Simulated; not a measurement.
# In_Ga in GaN (F-43m), charge 0, part 2 of 2

One charge state (0) of a substitutional impurity in GaN (F-43m), run in a cell of 54 host atoms with 1 Ga taken out and 1 In put in.

Plane-wave PAW DFT, r2SCAN; relaxation and single points of a defect supercell.

So far: Set-up; Relaxation, r2SCAN.

## 3. Single point

Level of this step: plane-wave PAW DFT, r2SCAN; single point of a neutral defect supercell on the structure relaxed with r2SCAN; PAW set soft_1.

This run also reports how far each state near the gap is spread.

Contents of q0.point/input.yaml:

```yaml
crystal:
  checkpoint: "../q0.relax.run"
  host: checkpoint
basis:
  ecutwfc: 500
  xc_grid: 2
hamiltonian:
  xc: r2scan
  pseudopotentials: { kind: paw, paw: { folder: soft_1 } }
kpoints:
  mp_grid: { grid: [2, 2, 2], shift: [0.5, 0.5, 0.5] }
scf:
  occupations: { method: fixed }
  max_iter: 100
output:
  forces: true
  eigenvalues: true
  charged_corrections:
    epsilon: 6.0
    static_epsilon: 10.56
    defect_position: [0.333333, 0.666667, 0.666667]
  eigenstates: { localisation: true }
  populations: true
  band_densities: [{ bands: [v1, v1] }, { bands: [c1, c1] }]
  write_density: true
  write_potential: true
  volumetric_format: npy
checkpoint:
  read: "../q0.relax.run"
  write: "../q0.point.run"
  compress: false
  write_wavefunctions: false
  write_every: 100000
```

The run is started by

```
dft run input.yaml --threads 4 --pin off --max-ram 7536MiB --backend cpu --events-out ev --progress --plain --runs-dir out
```

Numbers of over 12 decimals in the logs are rounded to 6 here.

The log of the run:

```text
[...]
Warning: at least one further symmetry operation maps every atom of the structure, as the run holds it, onto an atom to within 2.46e-5 (fractional), and is not used: no operation is sought that the atoms, as the run holds them, miss by more than 2.00e-5, [...]
crystal.checkpoint: the structure is that of <dir>, a `relax` run, at its step 5: its result, under r2scan at a charge of 0 e; 54 atoms read, 0 with a starting moment; crystal.structure_sha256 for this input is
[...]
Crystal: 54 atoms, lattice volume = 614.353 Å³
Basis set: ecut = 500 eV, 15593 PW (Γ), exchange–correlation on 144×144×144 points (8 copies of the dense FFT grid, shifted against one another)
Bands: 297, of which v1, the nominal top of the filled ones, is band 243 counted from 1 (242 counted from 0)
Symmetry: 1 space group operations
[...]
k-points: 4 of 8 (time reversal used)
[...]
SCF iter   1: F=—  HF=-114582.106112 eV  |F-HF|=—  |Δ(HF+E_count)|=         —  Δρ=1.90e-6  dr2=2.96e-8  dr2_τ=3.79e-10  ethr=1.93e-11  ⟨swp⟩=3.0  Hψ=2925  notcnv=0
[...]
SCF iter   2: F=-114582.106112 eV  HF=-114582.106112 eV  |F-HF|=1.16e-10  |Δ(HF+E_count)|=   2.66e-9  Δρ=1.28e-6  dr2=1.39e-8  dr2_τ=1.78e-10  ethr=6.09e-12  ⟨swp⟩=6.0  Hψ=5405  notcnv=0
SCF 1 converged in 2 iterations: F = -114582.106112 eV  dr2 = 1.39e-8
[...]
SCF converged after 2 iterations
Free energy (F): -114582.106112 eV
[...]
Internal energy: -114582.106112 eV  (E = F + TS)
E sigma→0 (E₀):  -114582.106112 eV
Fermi energy:    9.587264 eV
[...]
--- Forces (eV/Å), atoms counted from 1 ---
  atom   1  Ga     0.00042498     0.00011415    -0.00020533
  atom   2  N     -0.00017424     0.00067065     0.00007736
  [... 10 atoms left out ...]
  atom  13  Ga    -0.00060302     0.00096392    -0.00044424
  [... 3 atoms left out ...]
  atom  17  Ga    -0.00091413    -0.00010213     0.00039402
  atom  18  N     -0.00127932    -0.00099831    -0.00024855
  [... 6 atoms left out ...]
  atom  25  Ga     0.00035623     0.00093354    -0.00041857
  [... 3 atoms left out ...]
  atom  29  Ga    -0.00047987     0.00019165    -0.00126760
  atom  30  N      0.00174124    -0.00263487     0.00122961
  atom  31  Ga    -0.00002302    -0.00084537    -0.00069815
  [... 2 atoms left out ...]
  atom  34  N      0.00168148     0.00079555    -0.00251084
  atom  35  In    -0.00212113     0.00126184     0.00107875
  atom  36  N      0.00168573     0.00082331     0.00122650
  [... 18 atoms left out ...]
  max |Σ_I F_I| component: 5.22e-3 eV/Å
--- Band table (eV) ---
[...]
[... further k-points left out ...]
--- Löwdin populations: 54 sites ---
  site symbol       q [e]
     0     Ga     12.1641
     1      N      5.8055
  [... 10 atoms left out ...]
    12     Ga     12.1669
  [... 3 atoms left out ...]
    16     Ga     12.1669
    17      N      5.8363
  [... 6 atoms left out ...]
    24     Ga     12.1669
  [... 3 atoms left out ...]
    28     Ga     12.1669
    29      N      5.8363
    30     Ga     12.1669
  [... 2 atoms left out ...]
    33      N      5.8363
    34     In     11.9942
    35      N      5.8362
  [... 18 atoms left out ...]
  spilling = 0.001691 (of n_electrons = 486.000000)
--- Band densities, each state counted as filled ---
  window                                       electrons  max residual (eV)  cut levels
  bands: [v1, v1]                               2.000000            5.8e-10           1
  bands: [c1, c1]                               2.000000             1.1e-5           0
```

Run time: 55 s. Hardware: 4 threads of Arm Neoverse V1, shared host; peak memory 4.3 GiB; 3.6 min of CPU time.

From eigenstates.tsv, first k-point; energies on the run's zero. The participation number counts the atoms that a state is spread over, of 54; bands count from 0.

| spin | band | energy (eV) | occupation | participation | largest share on | share |
| --- | --- | --- | --- | --- | --- | --- |
| both | 237 | 8.907 | 2.00 | 29.0 | N18 | 0.08 |
| both | 238 | 8.907 | 2.00 | 29.0 | N30 | 0.07 |
| both | 239 | 9.135 | 2.00 | 30.9 | N18 | 0.08 |
| both | 240 | 9.135 | 2.00 | 30.9 | N30 | 0.08 |
| both | 241 | 9.587 | 2.00 | 32.3 | N18 | 0.07 |
| both | 242 | 9.587 | 2.00 | 32.3 | N30 | 0.06 |
| both | 243 | 12.404 | 0.00 | 52.8 | In35 | 0.03 |
| both | 244 | 14.096 | 0.00 | 44.5 | In35 | 0.06 |
| both | 245 | 14.200 | 0.00 | 50.8 | In35 | 0.03 |
| both | 246 | 14.265 | 0.00 | 50.3 | Ga11 | 0.03 |
| both | 247 | 14.265 | 0.00 | 50.3 | Ga27 | 0.03 |

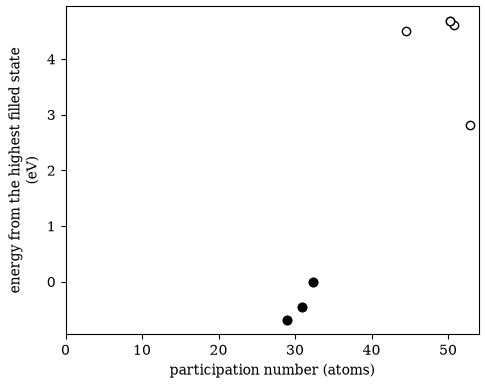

States next to the filling edge at the first k-point: energy against spread. Filled marks are occupied, open marks empty.

Under r2SCAN at the first k-point of a 2×2×2 shifted mesh, the highest filled state is spread over 32 of 54 atoms, and the lowest empty one, 2.82 eV above it, is spread over 53 of 54 atoms.

Löwdin populations of the atoms near the centre, and their excess over far atoms of the same element, which can also hold differences between inequivalent host sites (the log counts sites from 0):

| atom | distance from the centre (Å) | electrons | excess |
| --- | --- | --- | --- |
| In35 | 0.01 | 11.994 | - |
| N30 | 2.09 | 5.836 | 0.029 |
| N18 | 2.09 | 5.836 | 0.029 |
| N36 | 2.10 | 5.836 | 0.028 |
| N34 | 2.10 | 5.836 | 0.028 |
| Ga25 | 3.20 | 12.167 | 0.004 |
| Ga13 | 3.20 | 12.167 | 0.004 |
| Ga29 | 3.21 | 12.167 | 0.004 |

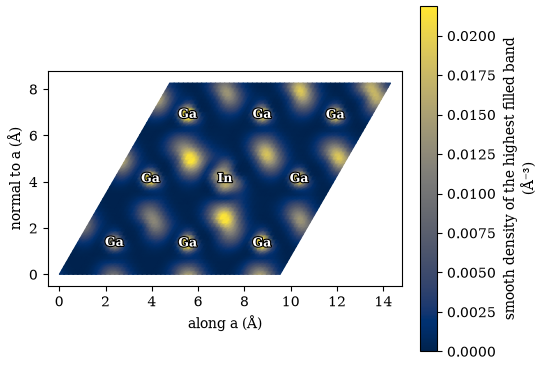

Smooth density of the highest filled band in the ac plane at fractional y = 0.667, through the centre, with atoms of Ga and In within 0.45 Å of it.

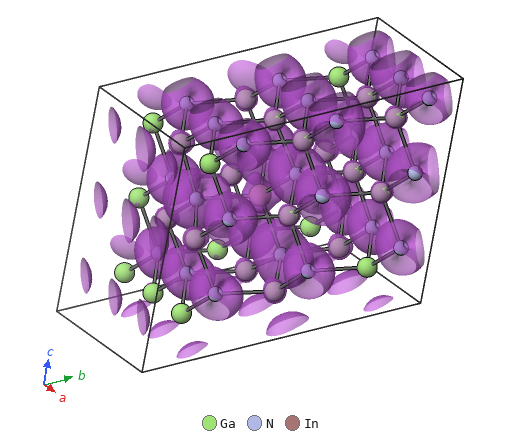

Surface of smooth density of the highest filled band = 0.0069 Å⁻³, which holds about 70 % of the integral of its size.

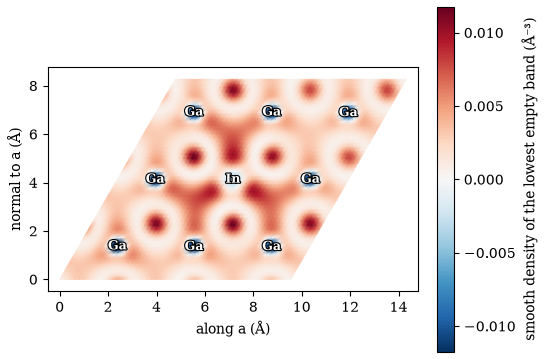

Smooth density of the lowest empty band in the ac plane at fractional y = 0.667, through the centre, with atoms of Ga and In within 0.45 Å of it.

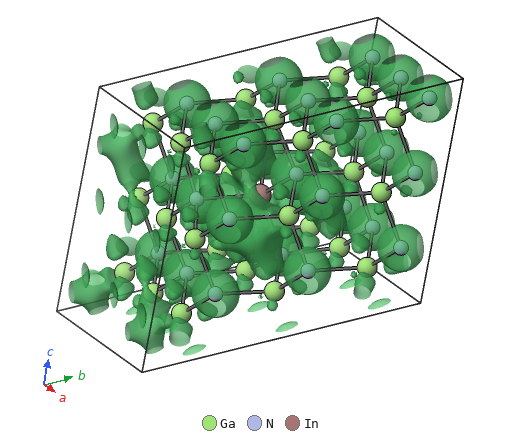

Surfaces of smooth density of the lowest empty band = ±0.0046 Å⁻³, which hold about 50 % of the integral of its size. The two colours are the two signs.

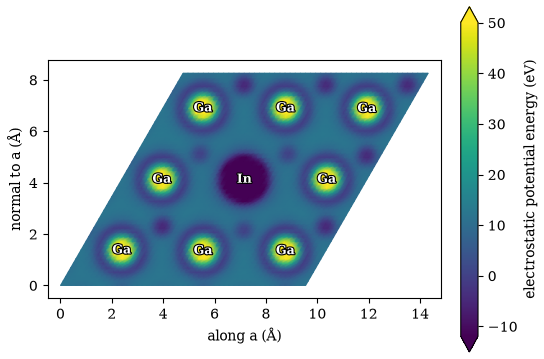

Electrostatic potential energy in the ac plane at fractional y = 0.667, through the centre, with atoms of Ga and In within 0.45 Å of it. With pseudopotentials it is smooth inside the atoms' cores, unlike the true potential.

From the caveats of place-levels on the r2SCAN run of this state at a 2×2×2 shifted mesh, each cut to its opening words:

- charge 0: its alignment with the host at atomic sites is doubtful: the mean over the far sites moves by +0.0900 eV from their farther parts to their nearer, more than [...]

## 4. Summary of results

```yaml
charge: 0
total_moment: none, the run has no spin polarisation
energy_gained_in_the_first_finished_relaxation_of_this_state_as_set_up: 2.78 eV, from the randomly displaced start
largest_displacement_from_the_ideal_sites: 0.15 Å
neighbours_of_in35: N 2.09, N 2.09, N 2.09, N 2.09, Ga 3.21, Ga 3.21, Ga 3.21, Ga 3.21, Ga 3.21, Ga 3.21, Ga 3.21, Ga 3.21, Ga 3.21, Ga 3.21 Å
move_of_in35_off_its_site: 0.00 Å
highest_filled_state_at_the_first_k_point: spread over 32 of 54 atoms
lowest_empty_state_at_the_first_k_point: 2.82 eV above it, spread over 53 of 54 atoms
```

What this shows: At charge 0 the cell relaxes by 2.78 eV from its start (a figure that depends in part on that start) in its first finished relaxation; after the last one (r2SCAN) atoms stand up to 0.15 Å from the ideal sites; at the first k-point the highest filled state is spread over 32 of 54 atoms and the lowest empty one lies 2.82 eV above it. place-levels (r2SCAN) holds charge 0 at 0 μB, and puts (+1/0) at -0.01 eV (with band filling) and (0/−1) at 2.20 eV (with band filling) above the valence top, with a gap of 2.17 eV. The energy fell by 2.775 eV from the randomly displaced start; against the sites as typed, N36 ends farthest off, by 0.15 Å, once the mean shift is taken out. Limits: r2SCAN makes the gap too small and tends to spread out bound carriers; spin–orbit coupling, which can matter with heavy atoms, is left out.

[Logs are printed without paths, hosts, clocks, repeated set-up lines and the standing remarks that a program may print on its own settings, such as how far it seeks lower states.]

[Hosts, paths, dates, database ids (printed as entryN), source tags and the programs' standing remarks are cut or masked in the printed files.]

[A defect's name tells the site on which it was built; relaxed atoms can leave that site.]

[For some hosts the program warned that the k-mesh of the response run may be too coarse for force constants and the static dielectric constant; such warnings are not shown here.]
